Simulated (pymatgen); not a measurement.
# Neutron powder lines of InAgTe₂

InAgTe₂ (space group I4̄2d, No. 122), a = 6.467 Å and c = 12.633 Å. What is shown is a simulation from the crystal structure: neutrons of 1 Å, from 1° to 35°, kinematic theory, the atoms at rest. Lines under 0.5 % of the strongest are left out.

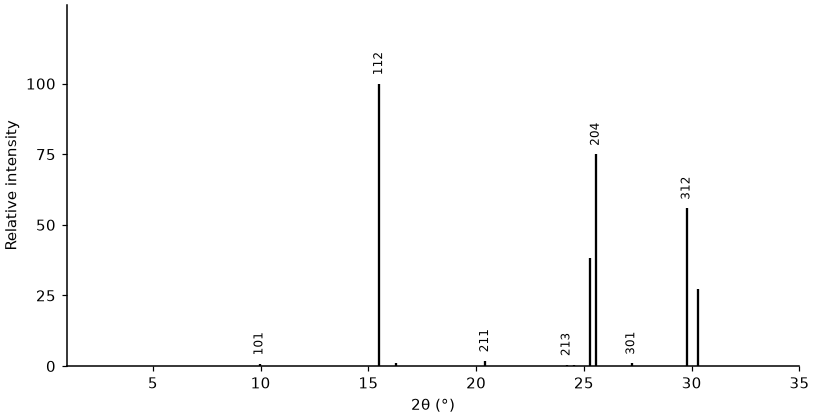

The highest line, (112), stands at 2θ = 15.52° (d = 3.704 Å). The next strongest, (204) at 25.57°, reaches 75 % of it. Towards low angles the pattern ends with (101) at 9.96°, from planes 5.757 Å apart. Five lines reach a fifth of the strongest: (112), (220), (204), (312) and (116).

The nine strongest lines:

| 2θ (°) | d (Å) | hkl | planes | relative intensity |
| --- | --- | --- | --- | --- |
| 9.96 | 5.757 | 101 | 8 | 0.8 |
| 15.52 | 3.704 | 112 | 8 | 100 |
| 16.29 | 3.529 | 103 | 8 | 1 |
| 20.43 | 2.819 | 211 | 16 | 2 |
| 25.26 | 2.287 | 220 | 4 | 38 |
| 25.57 | 2.259 | 204 | 8 | 75 |
| 27.22 | 2.125 | 301 | 8 | 1.0 |
| 29.78 | 1.946 | 312 | 16 | 56 |
| 30.31 | 1.913 | 116 | 8 | 27 |

Measured cost: 1.5 s on 1 thread of Arm Neoverse V1, shared host (pymatgen, neutron powder pattern, InAgTe2).
